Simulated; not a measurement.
# Field-gradient calculation, with input and output: MgO

- system: MgO (Fm-3m, 2 atoms in the cell)
- method: DFT, PBEsol, plane-wave PAW, default files, scalar-relativistic, no spin polarisation

It belongs to a series of runs on one base structure; here: functional PBEsol at the relaxed positions.

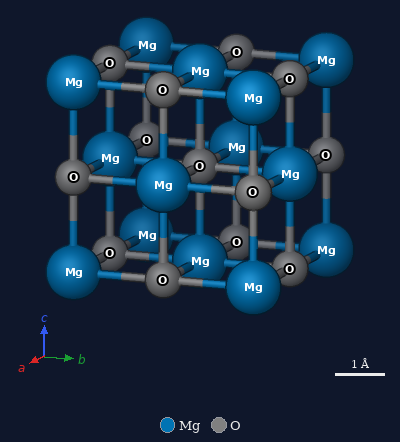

**Figure 1.** The structure as given in the input (ball-and-stick view of the cell 4 times as large as that of the calculation, set on its symmetry axes, seen slightly off an axis).

## Input file
```yaml
crystal:
  lattice:
    - [0.0, 2.0185, 2.0185]
    - [2.0185, 0.0, 2.0185]
    - [2.0185, 2.0185, 0.0]
  atoms:
    - { symbol: Mg, position: [0.0, 0.0, 0.0] }
    - { symbol: O, position: [0.5, 0.5, 0.5] }
kpoints:
  mp_grid: { grid: [13, 13, 13] }
scf:
  occupations: { method: fermi_dirac, width: 0.02 }
hamiltonian:
  xc: pbesol
  pseudopotentials: { kind: paw }
output:
  forces: true
  stress: true
  populations: true
  efg:
    quadrupole_moments_barn: { Mg: 0.1994, O: -0.02558 }
    contact_densities: true
  write_density: true
  write_potential: true
  elf: true
  volumetric_format: npy
```

Launch command:
```bash
dft run input.yaml --threads 1 --pin off --max-ram 3072MiB --backend cpu --events-out ev --progress --plain --runs-dir out
```

## The program's output
```
Engine: dft, x86_64-unknown-linux-gnu
Pseudopotentials: kind: paw
Pseudopotential: Mg, paw, valence charge 10, recommended cutoff 420 eV (normal), Mg.paw
Pseudopotential: O, paw, valence charge 6, recommended cutoff 420 eV (normal), O.paw
Functional definition: PBEsol
  exchange = pbesol_x
  correlation = pbesol_c
Crystal: 2 atoms, lattice volume = 16.448 Å³
Basis set: ecut = 420 eV, 331 PW (Γ), exchange–correlation on 40×40×40 points (8 copies of the dense FFT grid, shifted against one another)
Bands: 12, of which v1, the nominal top of the filled ones, is band 8 counted from 1 (7 counted from 0)
Symmetry: 48 space group operations
Space group: Fm-3m (ITA 225), of the structure as read, at distance tolerance 2.5e-5 Å
k-points: 84 of 2197
Non-local potential: Mg, projectors of the file, l = 0: 3, l = 1: 2, l = 2: 1
Non-local potential: O, projectors of the file, l = 0: 2, l = 1: 2, l = 2: 1
PAW form: soft (Blöchl's): semilocal exchange-correlation on the pseudo side does not see the compensation charge
PAW frozen core: Mg, regenerated for the run's functional, and the local potential with it (the file was generated under x = pbe(κ = 0.804, μ = 0.2195149727645171), c = pbe(β = 0.06672455060314922))
PAW frozen core: O, regenerated for the run's functional, and the local potential with it (the file was generated under x = pbe(κ = 0.804, μ = 0.2195149727645171), c = pbe(β = 0.06672455060314922))
PAW one-centre angular grid: Mg, 110 points (default); XC on 64 Gauss nodes
PAW one-centre angular grid: O, 110 points (default); XC on 64 Gauss nodes
Initial density: superposition of atomic densities (neutral atoms: chi_scale 0, normalization atom), corrected by the library's trained network
Initial wavefunctions: pseudopotential atomic-orbital guess
Functional: x = pbesol(κ = 0.804, μ = 0.12345679012345678), c = pbesol(β = 0.046)
SCF iter   1: F=—  HF=-2475.714906 eV  |F-HF|=—  |Δ(HF+E_count)|=         —  Δρ=1.68e-2  dr2=3.55e-2  ethr=1.77e-3  ⟨swp⟩=5.9  Hψ=5956  notcnv=0
preconditioner: auto → none  [insulator: Δε(μ)=5.829 eV  Ē_g=19.790 eV  σ=0.020 eV  W_gap=1.00  n_scr=8 (ndim 8)  ℏωp=25.9 eV  f_vac=0.000  D(μ)=0.00/eV (n_scr^D=0)  ε∞_Penn≈2.7]
SCF iter   2: F=—  HF=-2475.705448 eV  |F-HF|=—  |Δ(HF+E_count)|=   9.46e-3  Δρ=6.66e-3  dr2=4.22e-3  ethr=2.22e-4  ⟨swp⟩=2.1  Hψ=2249  notcnv=0
SCF iter   3: F=—  HF=-2475.704022 eV  |F-HF|=—  |Δ(HF+E_count)|=   1.43e-3  Δρ=1.02e-3  dr2=8.70e-5  ethr=2.64e-5  ⟨swp⟩=2.0  Hψ=1644  notcnv=0
SCF iter   4: F=—  HF=-2475.703999 eV  |F-HF|=—  |Δ(HF+E_count)|=   2.38e-5  Δρ=2.23e-4  dr2=2.49e-6  ethr=5.44e-7  ⟨swp⟩=2.0  Hψ=1356  notcnv=0
SCF iter   5: F=—  HF=-2475.704000 eV  |F-HF|=—  |Δ(HF+E_count)|=   1.04e-6  Δρ=5.07e-5  dr2=2.40e-7  ethr=1.56e-8  ⟨swp⟩=2.1  Hψ=1354  notcnv=0
SCF iter   6: F=-2475.703999 eV  HF=-2475.703999 eV  |F-HF|=1.87e-9  |Δ(HF+E_count)|=   1.17e-7  Δρ=4.72e-6  dr2=1.94e-9  ethr=6.25e-10  ⟨swp⟩=8.0  Hψ=5747  notcnv=0
SCF 1 converged in 6 iterations: F = -2475.703999 eV  dr2 = 1.94e-9
  greatest PAW one-centre occupation: 1.000 electrons in one spin orbital (limit 2), on the Mg atom at site 0 (counted from 0), in its partial waves of l = 0
```

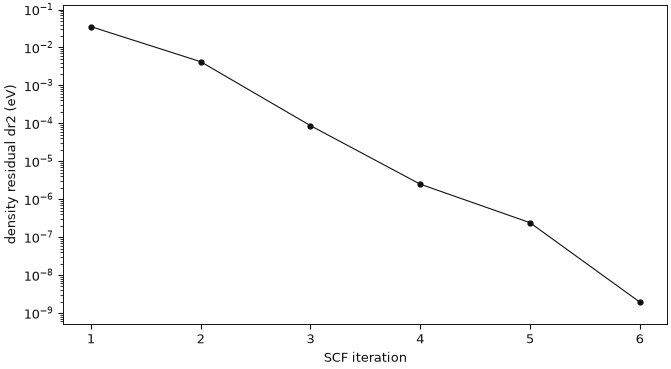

**Figure 2.** Convergence of the self-consistent field: density residual dr2 against the SCF iteration. The residual falls at every step.

```
SCF converged after 6 iterations
Free energy (F): -2475.703999 eV
Harris-Foulkes:  -2475.703999 eV  (|F-HF|=1.87e-9)
Internal energy: -2475.703999 eV  (E = F + TS)
E sigma→0 (E₀):  -2475.703999 eV
Fermi energy:    12.701175 eV
--- Per-component energies (eV) ---
  E_band       = -264.247212
  E_kinetic    = 259.032316
  E_local      = -1519.674785  (includes V_loc(G=0)·N_el)
  E_nonlocal   = 144.051110
  E_hartree    = 524.098461
  E_xc         = -105.235858
  E_vxc        = -135.668167  (∫ρ·V_xc dr)
  E_paw        = -432.792615  (= ΣΔE_a)
  E_vpaw       = -60.188573  (= ΣTr[D̂ρ^β])
  E_aug_tail   = 0.002499  (compensation charges beyond the density's cutoff)
  E_ewald      = -1345.279278
  E_core_change = 0.094150  (= ΣΔE_core)
  E_smearing   = -0.000000  (= −TS)
  E_closure    = -0.000000  (closes the sum)
  Σ components = -2475.703999   (vs F -2475.703999, Δ=0.00e0)
--- Forces (eV/Å), atoms counted from 1 ---
  atom   1  Mg    -0.00000000     0.00000000    -0.00000000
  atom   2  O      0.00000000    -0.00000000    -0.00000000
  max |Σ_I F_I| component: 1.96e-29 eV/Å
--- Stress (GPa, compression-positive) ---
       26.468642      -0.000000       0.000000
       -0.000000      26.468642      -0.000000
       -0.000000      -0.000000      26.468642
  P = ⅓ Tr σ = 26.4686 GPa (264.686 kbar)
--- PAW observables at the nuclei: V_zz in 10²¹ V/m², potentials from the cell's mean, atoms counted from 1 ---
  atom   1  Mg V_zz =    +0.000000   η = 0.0000   by run symmetry: forbidden   C_q = +0.0000 MHz
            electrostatic potential = -1106.731691 V   contact ρ = 7762.626367 e/Å³
  atom   2  O  V_zz =    -0.000000   η = 0.0000   by run symmetry: forbidden   C_q = +0.0000 MHz
            electrostatic potential = -625.565009 V   contact ρ = 2140.621500 e/Å³
--- Band table (eV; the first three rows and the last of 84) ---
  k-point 0: bands = ["-61.7482", "-28.6446", "-28.6446", "-28.6446", "-8.1953", "9.7062", "9.7062", "9.7062", "15.6665", "26.0838", "26.0838", "26.0838"]
  k-point 1: bands = ["-61.7472", "-28.6534", "-28.6453", "-28.6453", "-8.1124", "9.2799", "9.6551", "9.6551", "16.0523", "25.1811", "26.2577", "26.2577"]
  k-point 2: bands = ["-61.7446", "-28.6776", "-28.6475", "-28.6475", "-7.8750", "8.2687", "9.5168", "9.5168", "16.9111", "23.8673", "26.7063", "26.7063"]
  k-point 83: bands = ["-61.7261", "-28.7378", "-28.7255", "-28.6943", "-6.1391", "6.0733", "6.5134", "7.7565", "21.7709", "22.2638", "23.3822", "27.0589"]
--- Löwdin populations: 2 sites ---
  site symbol       q [e]
     0     Mg      8.4539
     1      O      7.4029
  spilling = 0.008951 (of n_electrons = 16.000000)
```

## File populations.tsv
```
# site	symbol	l	j	q
# orbitals = lowdin
# n_electrons = 16.000000
# spilling = 0.008951
0	Mg	0_2S	-	1.994099
0	Mg	0_3S	-	0.460255
0	Mg	1_2P	-	5.999538
1	O	0_2S	-	1.832017
1	O	1_2P	-	5.570870
```

## File rho_z.tsv
```
# z_ang	rho[e/angstrom^3]
# format = dft-planar-average/11
# lattice	0.000000000	2.018500000	2.018500000
# lattice	2.018500000	0.000000000	2.018500000
# lattice	2.018500000	2.018500000	0.000000000
# sites	2
# site	12	0.000000000	0.000000000	0.000000000
# site	8	2.018500000	2.018500000	2.018500000
0.000000	1.924551e0
0.142730	1.752078e0
0.285459	1.331323e0
0.428189	8.789592e-1
0.570918	5.796437e-1
0.713648	4.916010e-1
0.856377	5.679288e-1
0.999107	7.265108e-1
1.141836	8.933419e-1
1.284566	1.014628e0
1.427295	1.058531e0
1.570025	1.014628e0
1.712754	8.933419e-1
1.855484	7.265108e-1
1.998213	5.679288e-1
2.140943	4.916010e-1
2.283672	5.796437e-1
2.426402	8.789592e-1
2.569131	1.331323e0
2.711861	1.752078e0
```

## File v_z.tsv
```
# z_ang	v_es[eV]	v_tot[eV]
# format = dft-planar-average/11
# xc	pbesol
# density_cutoff_ev	1680
# datasets	Mg=:simpson_from_first_knot:soft:shift=-930636	O=:simpson_from_first_knot:soft:shift=-234619
# lattice	0.000000000	2.018500000	2.018500000
# lattice	2.018500000	0.000000000	2.018500000
# lattice	2.018500000	2.018500000	0.000000000
# sites	2
# site	12	0.000000000	0.000000000	0.000000000
# site	8	2.018500000	2.018500000	2.018500000
0.000000	-2.146043e0	-1.261778e1
0.142730	-1.536927e0	-1.204288e1
0.285459	1.199564e-1	-1.049243e1
0.428189	2.491667e0	-8.290045e0
0.570918	4.776347e0	-6.238576e0
0.713648	5.891985e0	-5.439104e0
0.856377	5.951817e0	-5.762564e0
0.999107	5.487490e0	-6.654467e0
1.141836	4.798280e0	-7.763170e0
1.284566	4.231658e0	-8.619300e0
1.427295	4.024557e0	-8.920765e0
1.570025	4.231658e0	-8.619300e0
1.712754	4.798280e0	-7.763170e0
1.855484	5.487490e0	-6.654467e0
1.998213	5.951817e0	-5.762564e0
2.140943	5.891985e0	-5.439104e0
2.283672	4.776347e0	-6.238576e0
2.426402	2.491667e0	-8.290045e0
2.569131	1.199564e-1	-1.049243e1
2.711861	-1.536927e0	-1.204288e1
```

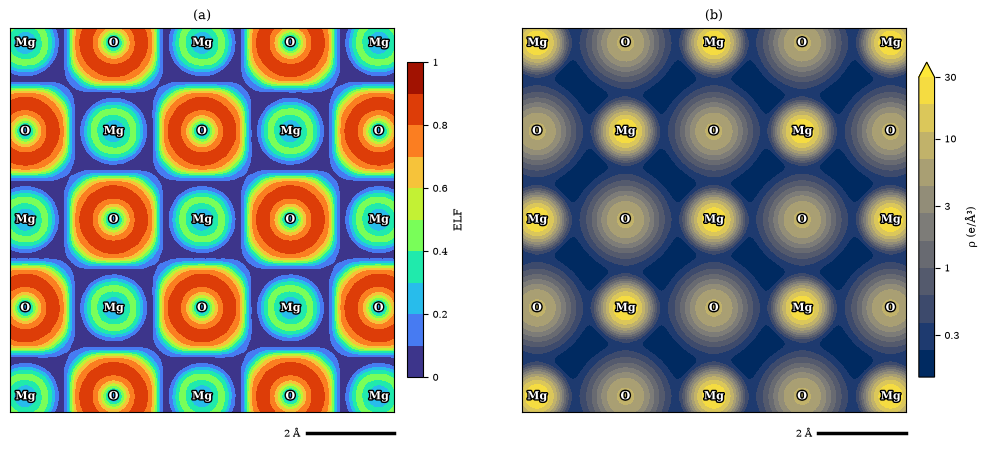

**Figure 3.** (a) electron localisation function; (b) valence electron density on the (100) plane of the conventional cell. The section cuts through Mg and O sites. Mg–O (2.02 Å): ρ at the midpoint is about 0.4 e/Å³; the ELF is about 0.30 at the midpoint. Away from the nuclei the density in this plane falls to 0.14 e/Å³ at its lowest. The fields are those of the smooth PAW valence density.

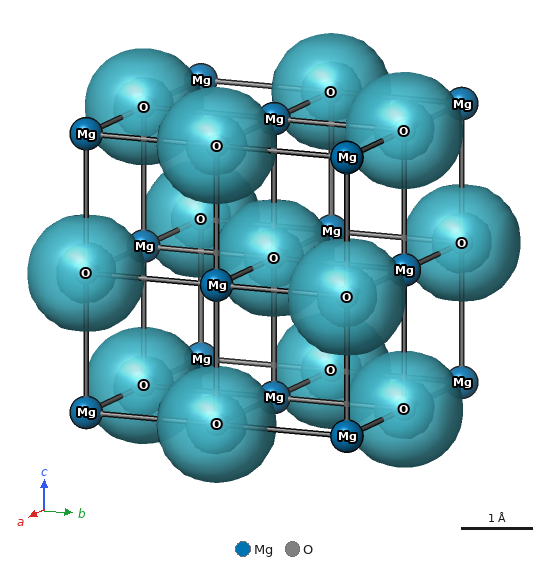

**Figure 4.** Isosurface of the ELF at 0.75 (cyan), seen slightly off an axis. Only the valence region is drawn (cores and ρ < 0.01 e/Å³ removed). Sticks mark near contacts. The outline is the cell set on symmetry axes. Values along the shortest contacts: Mg–O (2.02 Å): the ELF is about 0.30 at the midpoint.

## Key numbers

- outcome: converged
- space group (tolerance 0.01 Å): Fm-3m (225)
- electrons treated: 16
- free energy: −2475.7040 eV
- Fermi energy: 12.701 eV
- gap on the k-point mesh: 5.96 eV
- pressure: 26.47 GPa
- field gradient V_zz (10²¹ V/m²): zero at all sites
- largest force (length of the vector): under 0.001 eV/Å
- hardware: 1 thread of Intel Xeon @ 2.50GHz (Skylake/Cascade Lake), 64 GiB of memory available, shared host
- wall time: 2.7 s
- peak memory: 0.37 GiB

The source structure is a doubtful database entry. The cell is under a pressure of 26 GPa at this level, so it is not at its equilibrium volume.
